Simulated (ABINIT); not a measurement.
# BaS: electron bands

BaS in the cubic space group Fm3̄m, with a = 6.388 Å. These bands were calculated in ABINIT with the LDA functional (a plane-wave cutoff of 571 eV). Dots are the computed points. Zero is the top of the valence band.

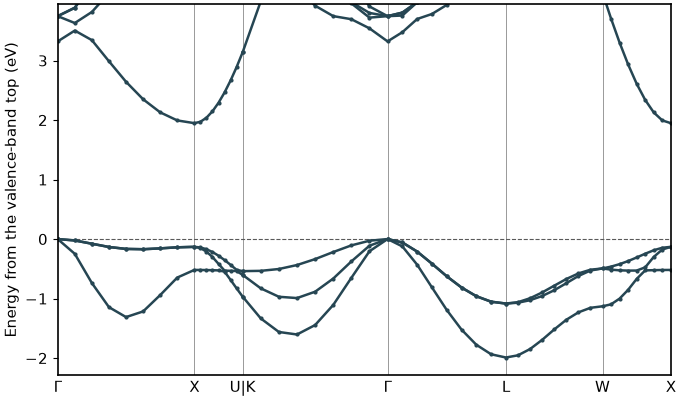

Along this path the valence-band top lies at Γ and the conduction-band bottom at X. That makes an indirect gap of 1.95 eV. Vertical transitions start at 2.08 eV, at X. The top valence bands (3 of them) reach down to −2.0 eV. LDA as a rule gives too small a gap, so the measured one is probably larger. The run leaves out spin–orbit coupling, which splits some of these bands by up to a few tenths of an eV.

| point | highest filled (eV) | lowest empty (eV) | difference (eV) |
| --- | --- | --- | --- |
| Γ | 0.00 | 3.32 | 3.32 |
| X | −0.13 | 1.95 | 2.08 |
| U | −0.54 | 3.14 | 3.68 |
| K | −0.54 | 3.14 | 3.68 |
| L | −1.08 | 5.43 | 6.52 |
| W | −0.49 | 4.14 | 4.63 |

Some of these levels lie outside the frame of the plot.

Measured cost of this study's runs, whether or not they are used above (ABINIT, LDA, BaS, 2 atoms, cutoff 21 Ha), all on 4 MPI ranks of Arm Neoverse N1, shared host:

| run | k-mesh | wall time |
| --- | --- | --- |
| SCF | 6×6×6 | 11 s |
| bands | – | 18 s |

Each time is that of one step. Some steps read the files of earlier runs, which need not all be listed here.
